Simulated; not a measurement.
System: LaGdY2Lu2Si16Bi2Pt16 (alloy), 40 atoms in the cell; a = 8.30 Å, b = 8.30 Å, c = 9.96 Å, α = 90.00°, β = 90.00°, γ = 90.00°.

Method: DFT PBEsol, scalar-relativistic, plane waves, PAW, spin-polarised, 4×4×2 k mesh, 420 eV cutoff.

How will the Gd f shell be filled?

Counting eigenvalues over 0.6 as filled, Gd has 7 filled f states (f⁷), 7 up and 0 down; the eigenvalues sum to 7.1.

The run may have settled in a state above the lowest, so this need not be the ground state. Spin-orbit coupling is left out, which matters for Bi and others. Open shells can settle in several states, and this one need not be the lowest.

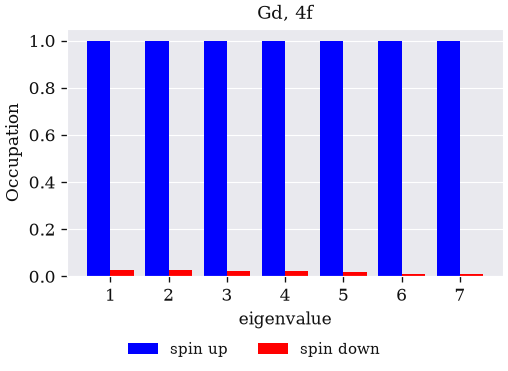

Eigenvalues of the local occupation matrix of the f shell (Löwdin-orthogonalised atomic projectors).

The PBEsol cell relaxation behind this (40 atoms in its input) needed 9 min on 8 threads of AMD EPYC 9R45 (Zen 5), with a peak memory of 10 GiB. The host was shared, and the program was a development build.
